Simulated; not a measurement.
**Al₂GeH₇N: single points with varied inputs**

How do the results and run time of Al₂GeH₇N respond when the settings are drawn wide?

Program: an electronic-structure code, Gaussian basis. Level of theory: the settings change from run to run. These are calculated values, not measurements.

## Step 1: The relaxed structure

The structure was relaxed beforehand with PBE0-D4 in a triple-zeta def2 set.

SMILES `[NH2][AlH][AlH][GeH3]`, 11 atoms, charge 0, spin multiplicity 1.

Atoms are counted from 1 here; the program's logs count them from 0.

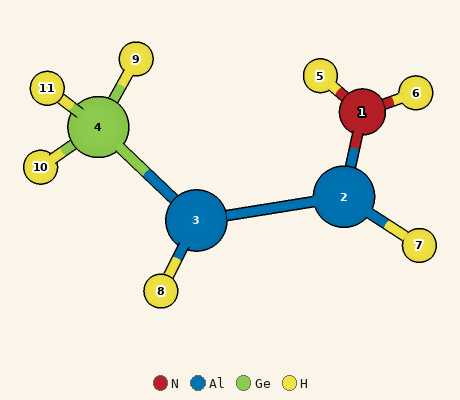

The structure; nitrogen red, aluminium blue, germanium green, hydrogen yellow; atoms are numbered from 1 in the order of the file.

## Step 2: wB97M-V/cc-pVDZ

Options: atoms shaken by 0.08 Å, density fitting with cc-pVTZ-jkfit, relativity set to scalar.

Input file in.yaml:

```yaml
crystal:
  periodic: [false, false, false]
  atoms:
    - {symbol: N, position_ang: [-0.113404, 2.608953, 0.127100]}
    - {symbol: Al, position_ang: [1.212921, 1.494013, 0.781981]}
    - {symbol: Al, position_ang: [0.947585, -1.052251, 0.361095]}
    - {symbol: Ge, position_ang: [-1.120217, -1.974815, -0.594872]}
    - {symbol: H, position_ang: [-1.115108, 1.908041, -0.196392]}
    - {symbol: H, position_ang: [-0.446671, 3.396766, 0.193704]}
    - {symbol: H, position_ang: [2.464209, 2.302956, 1.298995]}
    - {symbol: H, position_ang: [2.289780, -2.046445, 0.690992]}
    - {symbol: H, position_ang: [-2.140606, -0.760086, -0.995066]}
    - {symbol: H, position_ang: [-0.787063, -2.714516, -2.019625]}
    - {symbol: H, position_ang: [-1.810136, -3.040947, 0.339079]}
basis:
  gaussian: {orbitals: cc-pVDZ, fitting: {mean_field: cc-pVTZ-jkfit}}
hamiltonian: {xc: {name: wB97M-V}, pseudopotentials: {relativity: scalar}}
output: {forces: true}
```

Started as:

```console
$ dft run in.yaml --threads 4 --pin off --events-out ev --progress --plain --max-ram 10444MiB
```

Log, shortened:

```text
Functional definition: wB97M-V
  name "wB97M-V"
  cite "Mardirossian & Head-Gordon, J. Chem. Phys. 144, 214110 (2016) doi:10.1063/1.4952647"
  cite "Becke, J. Chem. Phys. 107, 8554 (1997) doi:10.1063/1.475007"
  cite "Vydrov & Van Voorhis, J. Chem. Phys. 133, 244103 (2010) doi:10.1063/1.3521275"
  # Of w^i u^j: cxij and so on, Table III.
[...]
  gx(w, u) = 1 - cx + cx01*u + cx10*w
  gss(w, u) = css00 + css04*u^4 + css10*w + css20*w^2 + css43*w^4*u^3
  gos(w, u) = cos00 + cos10*w + (cos20 + cos21*u)*w^2 + (cos60 + cos61*u)*w^6
[...]
      + integral(e_c_pw_mod_opposite_spin*gos(b97_w_opposite, b97_u_opposite)) + vv10(b, c)
738 factors; integrals over basis functions are off by at most 4.6e-2 eV
738 factors; integrals over basis functions are off by at most 5.8e-7 eV
[...]
mean field -71796.15930573 eV, -2638.4601893008 hartree, gradient 4.1e-5 eV, S^2 0.000000; 0 other end points of the search recorded, 0 dependent functions left out
[...]
reference -71796.15936893 eV, -2638.4601916235 hartree; 36, 36 occupied and 76, 76 virtual orbitals, 738 factors
Total energy: -71796.15936893 eV, -2638.4601916235 hartree
Relativity: scalar
Atom 0 at    -0.113404     2.608953     0.127100 Å, force     0.987303   -15.261089    -1.840423 eV/Å
Atom 1 at     1.212921     1.494013     0.781981 Å, force    -0.845030     0.932068    -0.626905 eV/Å
Atom 2 at     0.947585    -1.052251     0.361095 Å, force     1.025672    -0.260477     0.321094 eV/Å
Atom 3 at    -1.120217    -1.974815    -0.594872 Å, force    -0.513113    -0.070242    -1.198955 eV/Å
Atom 4 at    -1.115108     1.908041    -0.196392 Å, force     4.007133     2.850089     1.213639 eV/Å
Atom 5 at    -0.446671     3.396766     0.193704 Å, force    -4.350697    11.333882     1.032224 eV/Å
Atom 6 at     2.464209     2.302956     1.298995 Å, force     0.189476    -0.030479     0.172916 eV/Å
Atom 7 at     2.289780    -2.046445     0.690992 Å, force    -0.973320     0.530891    -0.245430 eV/Å
Atom 8 at    -2.140606    -0.760086    -0.995066 Å, force     0.696105    -1.109506     0.435176 eV/Å
Atom 9 at    -0.787063    -2.714516    -2.019625 Å, force    -0.342179     0.564799     1.214367 eV/Å
Atom 10 at    -1.810136    -3.040947     0.339079 Å, force     0.118651     0.520064    -0.477705 eV/Å
Dipole moment:    -0.190302     0.054080     0.130644 e Å
```

Run time: 2 s. Hardware: 4 threads of AMD EPYC 9R45, shared host; peak memory 0.44 GiB.

Largest force 15.403 eV/Å, dipole 1.14 D.

## Step 3: PBE0/def2-TZVPD

Set apart from the defaults: high accuracy.

Input file in.yaml:

```yaml
crystal:
  periodic: [false, false, false]
  atoms:
    - {symbol: N, position_ang: [-0.121695, 2.409035, 0.189518]}
    - {symbol: Al, position_ang: [1.297684, 1.485204, 0.714231]}
    - {symbol: Al, position_ang: [1.059574, -1.070616, 0.362781]}
    - {symbol: Ge, position_ang: [-1.036549, -1.954095, -0.650450]}
    - {symbol: H, position_ang: [-0.951308, 1.998562, -0.209594]}
    - {symbol: H, position_ang: [-0.222104, 3.410792, 0.243777]}
    - {symbol: H, position_ang: [2.497125, 2.340798, 1.316819]}
    - {symbol: H, position_ang: [2.153347, -2.169132, 0.739333]}
    - {symbol: H, position_ang: [-2.070735, -0.849834, -0.966046]}
    - {symbol: H, position_ang: [-0.780431, -2.690457, -1.984167]}
    - {symbol: H, position_ang: [-1.759608, -2.967256, 0.264197]}
basis:
  gaussian: {orbitals: def2-TZVPD}
hamiltonian: {xc: {name: PBE0}}
accuracy: high
```

The command is unchanged.

Log:

```text
Functional definition: PBE0
  name "PBE0"
  cite "Adamo & Barone, J. Chem. Phys. 110, 6158 (1999) doi:10.1063/1.478522"
  cite "Perdew, Burke & Ernzerhof, Phys. Rev. Lett. 77, 3865 (1996) doi:10.1103/PhysRevLett.77.3865"
  parent pbe
  parameter a = 0.25
  parameter kappa = 0.804
  parameter beta = 0.06672455060314922
  exchange = (1 - a)*pbe_x(kappa = kappa, mu = beta*pi^2/3) + a*exact_x
  correlation = pbe_c(beta = beta)
4073 factors; integrals over basis functions are off by at most 6.6e-9 eV
mean field evaluation 1: about -71294.4433 eV, gradient 6.5e1 eV
mean field evaluation 2: about -71254.9261 eV, gradient 1.1e2 eV
mean field evaluation 4: about -71302.3666 eV, gradient 5.9e0 eV
mean field evaluation 8: about -71302.4872 eV, gradient 6.7e-1 eV
mean field evaluation 16: about -71302.4880 eV, gradient 8.1e-5 eV
mean field -71302.48799927 eV, -2620.3181034110 hartree, gradient 4.4e-8 eV, S^2 0.000000; 0 other end points of the search recorded, 0 dependent functions left out
reference -71302.48800419 eV, -2620.3181035918 hartree; 36, 36 occupied and 204, 204 virtual orbitals, 4073 factors
Total energy: -71302.48800419 eV, -2620.3181035918 hartree
```

Run time: 5.5 s. Hardware: 4 threads of AMD EPYC 9R45, shared host; peak memory 1.7 GiB.

## Step 4: revPBE0/6-31G*

Set apart from the defaults: multiplicity 3, D3(BJ) with three-body dispersion, relativity set to scalar, high accuracy.

in.yaml: that of step 3 with these lines changed.

```diff
@@ -15,4 +15,6 @@
 basis:
-  gaussian: {orbitals: def2-TZVPD}
-hamiltonian: {xc: {name: PBE0}}
+  gaussian: {orbitals: "6-31G*"}
+magnetization: {spin_polarized: true, initial_magnetization: 2}
+hamiltonian: {xc: {name: revPBE0}, dispersion: d3bjatm, pseudopotentials: {relativity: scalar}}
 accuracy: high
+output: {forces: true}
```

Launched as before.

Log, shortened:

```text
Functional definition: revPBE0
  name "revPBE0"
  cite "Zhang & Yang, Phys. Rev. Lett. 80, 890 (1998) doi:10.1103/PhysRevLett.80.890"
  cite "Adamo & Barone, J. Chem. Phys. 110, 6158 (1999) doi:10.1063/1.478522"
  cite "Perdew, Burke & Ernzerhof, Phys. Rev. Lett. 77, 3865 (1996) doi:10.1103/PhysRevLett.77.3865"
[...]
2151 factors; integrals over basis functions are off by at most 1.5e-8 eV
[...]
mean field -71793.72926718 eV, -2638.3708870312 hartree, gradient 6.4e-8 eV, S^2 2.004624; 2 other end points of the search recorded, 0 dependent functions left out
[...]
reference -71793.72927231 eV, -2638.3708872199 hartree; 37, 35 occupied and 65, 67 virtual orbitals, 2151 factors
Total energy: -71794.15527327 eV, -2638.3865424665 hartree
Relativity: scalar
Atom 0 at    -0.121695     2.409035     0.189518 Å, force    -0.256462    -0.215979    -0.133145 eV/Å
Atom 1 at     1.297684     1.485204     0.714231 Å, force    -0.187825     0.410085    -0.042400 eV/Å
Atom 2 at     1.059574    -1.070616     0.362781 Å, force     0.185667    -0.690498     0.021077 eV/Å
Atom 3 at    -1.036549    -1.954095    -0.650450 Å, force    -0.473694     0.430165    -0.179291 eV/Å
Atom 4 at    -0.951308     1.998562    -0.209594 Å, force    -0.137642    -0.046835    -0.063560 eV/Å
Atom 5 at    -0.222104     3.410792     0.243777 Å, force     0.106589     0.150436     0.060333 eV/Å
Atom 6 at     2.497125     2.340798     1.316819 Å, force     0.192597    -0.370775     0.048376 eV/Å
Atom 7 at     2.153347    -2.169132     0.739333 Å, force     0.242690     0.262678     0.130218 eV/Å
Atom 8 at    -2.070735    -0.849834    -0.966046 Å, force     0.019017    -0.013780     0.007320 eV/Å
Atom 9 at    -0.780431    -2.690457    -1.984167 Å, force     0.165709     0.044856     0.035397 eV/Å
Atom 10 at    -1.759608    -2.967256     0.264197 Å, force     0.143354     0.039648     0.115676 eV/Å
Dipole moment:    -0.214967     0.440792    -0.050127 e Å
```

It took 3.6 s on 4 threads of AMD EPYC 9R45, shared host; peak memory 0.76 GiB.

Largest force 0.715 eV/Å, dipole 2.37 D, ⟨S²⟩ 2.005.

## Step 5: B97M-V/cc-pVTZ-DK

This run has charge -1, multiplicity 2, atoms shaken by 0.03 Å, a grid of angular degree 47, a point charge of -1.00 e beside it.

Input file in.yaml:

```yaml
crystal:
  periodic: [false, false, false]
  atoms:
    - {symbol: N, position_ang: [-0.100758, 2.384045, 0.202254]}
    - {symbol: Al, position_ang: [1.246768, 1.489757, 0.688391]}
    - {symbol: Al, position_ang: [1.062073, -1.007014, 0.313452]}
    - {symbol: Ge, position_ang: [-1.022800, -1.937165, -0.684825]}
    - {symbol: H, position_ang: [-0.869466, 2.000825, -0.166238]}
    - {symbol: H, position_ang: [-0.248742, 3.392005, 0.266838]}
    - {symbol: H, position_ang: [2.549822, 2.367202, 1.279924]}
    - {symbol: H, position_ang: [2.157826, -2.136581, 0.745024]}
    - {symbol: H, position_ang: [-2.075503, -0.878376, -0.956221]}
    - {symbol: H, position_ang: [-0.759584, -2.662690, -1.978882]}
    - {symbol: H, position_ang: [-1.721578, -2.997978, 0.267223]}
basis:
  gaussian: {orbitals: cc-pVTZ-DK, final_grid: {core_spheres: 20, valence_spheres: 16, degree: 47}, point_charges: [{charge: -1.00, position_ang: [6.281, 0.560, 0.661]}]}
total_charge: -1
magnetization: {spin_polarized: true, initial_magnetization: 1}
hamiltonian: {xc: {name: B97M-V}}
output: {forces: true}
```

Launched as before.

Log, shortened:

```text
Functional definition: B97M-V
  name "B97M-V"
  cite "Mardirossian & Head-Gordon, J. Chem. Phys. 142, 074111 (2015) doi:10.1063/1.4907719"
  cite "Becke, J. Chem. Phys. 107, 8554 (1997) doi:10.1063/1.475007"
  cite "Vydrov & Van Voorhis, J. Chem. Phys. 133, 244103 (2010) doi:10.1063/1.3521275"
  # Of w^i u^j: cxij and so on, Table III.
[...]
  gx(w, u) = cx00 + cx01*u + cx02*u^2 + (cx10 + cx11*u)*w
  gss(w, u) = css00 + css02*u^2 + css10*w + (css32*w^3 + css42*w^4)*u^2
  gos(w, u) = cos00 + cos01*u + cos03*u^3 + cos10*w + cos32*w^3*u^2
[...]
      + integral(e_c_pw_mod_opposite_spin*gos(b97_w_opposite, b97_u_opposite)) + vv10(b, c)
1511 factors; their error is unknown
[...]
mean field -71917.60401823 eV, -2642.9232001673 hartree, gradient 3.7e-5 eV, S^2 0.754343; 0 other end points of the search recorded, 0 dependent functions left out
[...]
Atom 1 at     1.246768     1.489757     0.688391 Å, force     3.109831    -2.082884     0.990641 eV/Å
Atom 2 at     1.062073    -1.007014     0.313452 Å, force     0.355185     0.337741     0.241906 eV/Å
Atom 3 at    -1.022800    -1.937165    -0.684825 Å, force     0.920007     0.030547     1.411348 eV/Å
Atom 4 at    -0.869466     2.000825    -0.166238 Å, force    -3.264294    -1.722208    -1.570326 eV/Å
Atom 5 at    -0.248742     3.392005     0.266838 Å, force     0.187199    -0.655309    -0.038513 eV/Å
Atom 6 at     2.549822     2.367202     1.279924 Å, force    -0.791833    -0.112632    -0.199311 eV/Å
Atom 7 at     2.157826    -2.136581     0.745024 Å, force    -0.273225    -0.030149    -0.105990 eV/Å
Atom 8 at    -2.075503    -0.878376    -0.956221 Å, force    -0.601170     0.237316    -0.258101 eV/Å
Atom 9 at    -0.759584    -2.662690    -1.978882 Å, force    -0.287260    -0.518912    -0.795197 eV/Å
Atom 10 at    -1.721578    -2.997978     0.267223 Å, force    -0.197954     0.051771    -0.411886 eV/Å
Dipole moment:    -0.397621     0.318634    -0.329588 e Å
```

Wall time 4.4 s (4 threads of AMD EPYC 9R45, shared host); peak memory 0.56 GiB.

Largest force 4.526 eV/Å, ⟨S²⟩ 0.754.

## Step 6: CAM-B3LYP/cc-pVTZ

This run has D4 dispersion, high accuracy.

Input file in.yaml:

```yaml
crystal:
  periodic: [false, false, false]
  atoms:
    - {symbol: N, position_ang: [-0.121695, 2.409035, 0.189518]}
    - {symbol: Al, position_ang: [1.297684, 1.485204, 0.714231]}
    - {symbol: Al, position_ang: [1.059574, -1.070616, 0.362781]}
    - {symbol: Ge, position_ang: [-1.036549, -1.954095, -0.650450]}
    - {symbol: H, position_ang: [-0.951308, 1.998562, -0.209594]}
    - {symbol: H, position_ang: [-0.222104, 3.410792, 0.243777]}
    - {symbol: H, position_ang: [2.497125, 2.340798, 1.316819]}
    - {symbol: H, position_ang: [2.153347, -2.169132, 0.739333]}
    - {symbol: H, position_ang: [-2.070735, -0.849834, -0.966046]}
    - {symbol: H, position_ang: [-0.780431, -2.690457, -1.984167]}
    - {symbol: H, position_ang: [-1.759608, -2.967256, 0.264197]}
basis:
  gaussian: {orbitals: cc-pVTZ}
hamiltonian: {xc: {name: CAM-B3LYP}, dispersion: d4}
accuracy: high
```

Same command.

Log, shortened:

```text
Functional definition: CAM-B3LYP
  name "CAM-B3LYP"
  cite "Yanai, Tew & Handy, Chem. Phys. Lett. 393, 51 (2004) doi:10.1016/j.cplett.2004.06.011"
  cite "Iikura, Tsuneda, Yanai & Hirao, J. Chem. Phys. 115, 3540 (2001) doi:10.1063/1.1383587"
  cite "Becke, Phys. Rev. A 38, 3098 (1988) doi:10.1103/PhysRevA.38.3098"
  cite "Lee, Yang & Parr, Phys. Rev. B 37, 785 (1988) doi:10.1103/PhysRevB.37.785"
  cite "Vosko, Wilk & Nusair, Can. J. Phys. 58, 1200 (1980) doi:10.1139/p80-159"
[...]
  # Exact exchange under (alpha + beta erf(omega r))/r, Becke's under what is left of 1/r.
[...]
4156 factors; integrals over basis functions are off by at most 2.6e-8 eV
754 factors; integrals over basis functions are off by at most 2.5e-9 eV
[...]
mean field -71321.51582115 eV, -2621.0173629676 hartree, gradient 4.6e-8 eV, S^2 0.000000; 0 other end points of the search recorded, 0 dependent functions left out
reference -71321.51584670 eV, -2621.0173639064 hartree; 36, 36 occupied and 203, 203 virtual orbitals, 4156 factors
Total energy: -71321.70668850 eV, -2621.0243772131 hartree
```

Run time: 5.5 s. Hardware: 4 threads of AMD EPYC 9R45, shared host; peak memory 2 GiB.

## Step 7: B97/def2-mTZVPP

Options: coordinates scaled by 0.92, finite nuclei, a point charge of 2.00 e beside it, relativity set to none.

Input file in.yaml:

```yaml
crystal:
  periodic: [false, false, false]
  atoms:
    - {symbol: N, position_ang: [-0.111959, 2.216313, 0.174357]}
    - {symbol: Al, position_ang: [1.193869, 1.366388, 0.657092]}
    - {symbol: Al, position_ang: [0.974808, -0.984967, 0.333758]}
    - {symbol: Ge, position_ang: [-0.953625, -1.797768, -0.598414]}
    - {symbol: H, position_ang: [-0.875204, 1.838677, -0.192826]}
    - {symbol: H, position_ang: [-0.204335, 3.137929, 0.224274]}
    - {symbol: H, position_ang: [2.297355, 2.153534, 1.211474]}
    - {symbol: H, position_ang: [1.981079, -1.995602, 0.680186]}
    - {symbol: H, position_ang: [-1.905077, -0.781847, -0.888762]}
    - {symbol: H, position_ang: [-0.717997, -2.475221, -1.825434]}
    - {symbol: H, position_ang: [-1.618840, -2.729876, 0.243061]}
basis:
  gaussian: {orbitals: def2-mTZVPP, nuclear_model: gaussian, point_charges: [{charge: 2.00, position_ang: [5.254, 0.107, 0.641]}]}
hamiltonian: {xc: {name: B97}, pseudopotentials: {relativity: none}}
output: {forces: true}
```

The command is unchanged.

Log, shortened:

```text
Functional definition: B97
  name "B97"
  cite "Becke, J. Chem. Phys. 107, 8554 (1997) doi:10.1063/1.475007"
[...]
      + integral(e_c_pw_opposite_spin*poly(b97_u_opposite, cos0, cos1, cos2))
1278 factors; integrals over basis functions are off by at most 1.0e-3 eV
[...]
mean field -71311.17586852 eV, -2620.6373767170 hartree, gradient 3.1e-5 eV, S^2 0.000000; 0 other end points of the search recorded, 0 dependent functions left out
[...]
reference -71311.17590214 eV, -2620.6373779525 hartree; 36, 36 occupied and 103, 103 virtual orbitals, 1278 factors
Total energy: -71311.17590214 eV, -2620.6373779525 hartree
Atom 0 at    -0.111959     2.216313     0.174357 Å, force     0.815652    -0.448586     0.202580 eV/Å
Atom 1 at     1.193869     1.366388     0.657092 Å, force     2.391814    -1.830581     0.787800 eV/Å
Atom 2 at     0.974808    -0.984967     0.333758 Å, force     0.072477     0.141268    -0.017847 eV/Å
Atom 3 at    -0.953625    -1.797768    -0.598414 Å, force     0.077201     0.230711     0.267611 eV/Å
Atom 4 at    -0.875204     1.838677    -0.192826 Å, force    -4.221016    -1.976579    -2.001464 eV/Å
Atom 5 at    -0.204335     3.137929     0.224274 Å, force    -0.590578     5.035656     0.327509 eV/Å
Atom 6 at     2.297355     2.153534     1.211474 Å, force     2.248604     1.243359     0.860191 eV/Å
Atom 7 at     1.981079    -1.995602     0.680186 Å, force     1.989987    -1.534049     0.488322 eV/Å
Atom 8 at    -1.905077    -0.781847    -0.888762 Å, force    -1.609337     1.951535    -0.478133 eV/Å
Atom 9 at    -0.717997    -2.475221    -1.825434 Å, force     0.695333    -1.194680    -2.225671 eV/Å
Atom 10 at    -1.618840    -2.729876     0.243061 Å, force    -1.036458    -1.667513     1.652403 eV/Å
Dipole moment:    -1.287762     0.103304    -0.259093 e Å
```

Run time: 1.7 s. Hardware: 4 threads of AMD EPYC 9R45, shared host; peak memory 0.39 GiB.

Largest force 5.081 eV/Å, dipole 6.33 D.

## Step 8: wB97M-V/def2-TZVPD

This run has a point charge of 0.50 e beside it, high accuracy, the search for lower states set to light.

Input file in.yaml:

```yaml
crystal:
  periodic: [false, false, false]
  atoms:
    - {symbol: N, position_ang: [-0.121695, 2.409035, 0.189518]}
    - {symbol: Al, position_ang: [1.297684, 1.485204, 0.714231]}
    - {symbol: Al, position_ang: [1.059574, -1.070616, 0.362781]}
    - {symbol: Ge, position_ang: [-1.036549, -1.954095, -0.650450]}
    - {symbol: H, position_ang: [-0.951308, 1.998562, -0.209594]}
    - {symbol: H, position_ang: [-0.222104, 3.410792, 0.243777]}
    - {symbol: H, position_ang: [2.497125, 2.340798, 1.316819]}
    - {symbol: H, position_ang: [2.153347, -2.169132, 0.739333]}
    - {symbol: H, position_ang: [-2.070735, -0.849834, -0.966046]}
    - {symbol: H, position_ang: [-0.780431, -2.690457, -1.984167]}
    - {symbol: H, position_ang: [-1.759608, -2.967256, 0.264197]}
basis:
  gaussian: {orbitals: def2-TZVPD, point_charges: [{charge: 0.50, position_ang: [5.638, -0.378, 0.475]}]}
hamiltonian: {xc: {name: wB97M-V}}
accuracy: high
scf: {lower_state_search: light}
```

The command is unchanged.

Log, shortened:

```text
Functional definition: wB97M-V
  name "wB97M-V"
  cite "Mardirossian & Head-Gordon, J. Chem. Phys. 144, 214110 (2016) doi:10.1063/1.4952647"
  cite "Becke, J. Chem. Phys. 107, 8554 (1997) doi:10.1063/1.475007"
  cite "Vydrov & Van Voorhis, J. Chem. Phys. 133, 244103 (2010) doi:10.1063/1.3521275"
  # Of w^i u^j: cxij and so on, Table III.
[...]
  gx(w, u) = 1 - cx + cx01*u + cx10*w
  gss(w, u) = css00 + css04*u^4 + css10*w + css20*w^2 + css43*w^4*u^3
  gos(w, u) = cos00 + cos10*w + (cos20 + cos21*u)*w^2 + (cos60 + cos61*u)*w^6
[...]
      + integral(e_c_pw_mod_opposite_spin*gos(b97_w_opposite, b97_u_opposite)) + vv10(b, c)
4073 factors; integrals over basis functions are off by at most 6.6e-9 eV
823 factors; integrals over basis functions are off by at most 1.8e-9 eV
[...]
mean field -71312.46886732 eV, -2620.6848935464 hartree, gradient 5.5e-8 eV, S^2 0.000000; 0 other end points of the search recorded, 0 dependent functions left out
reference -71312.46887583 eV, -2620.6848938592 hartree; 36, 36 occupied and 204, 204 virtual orbitals, 4073 factors
Total energy: -71312.46887583 eV, -2620.6848938592 hartree
```

It took 22 s on 4 threads of AMD EPYC 9R45, shared host; peak memory 2.5 GiB.

[end of part 1 of 2]
